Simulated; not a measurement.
# Relaxation around a Na interstitial in NaF

A Na interstitial in NaF, a crystal with space group Fm3̄m: charge state −1, in a supercell of 55 atoms. The atoms were relaxed with PBEsol.

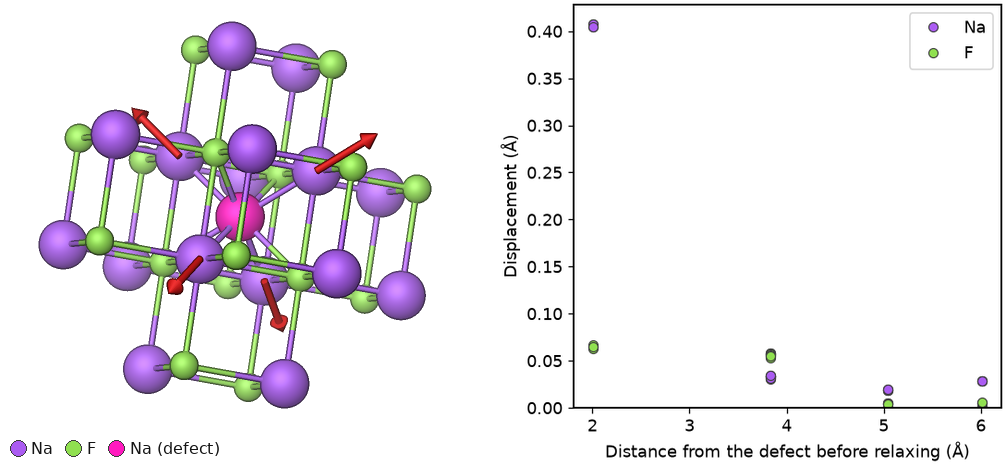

Left: the surroundings of the defect before relaxing, with arrows 4 times as long as the displacements. Right: how far each other atom moves.

The nearest neighbours of the Na atom are four F and four Na. Their distance from it grows from 2.00 to 2.24 Å on average. They don't all do so alike: afterwards they lie between 2.07 and 2.41 Å away. The largest displacement of another atom is 0.41 Å; beyond 4.9 Å, half the shortest distance between a defect and its periodic image, no atom moves by more than 0.03 Å.

Measured cost: 19 s on 4 threads of Arm Neoverse V1, shared host (relaxation of atoms, PBEsol, Na28F27, 55 atoms, charge -1, k-mesh 1×1×1, cutoff 420 eV).
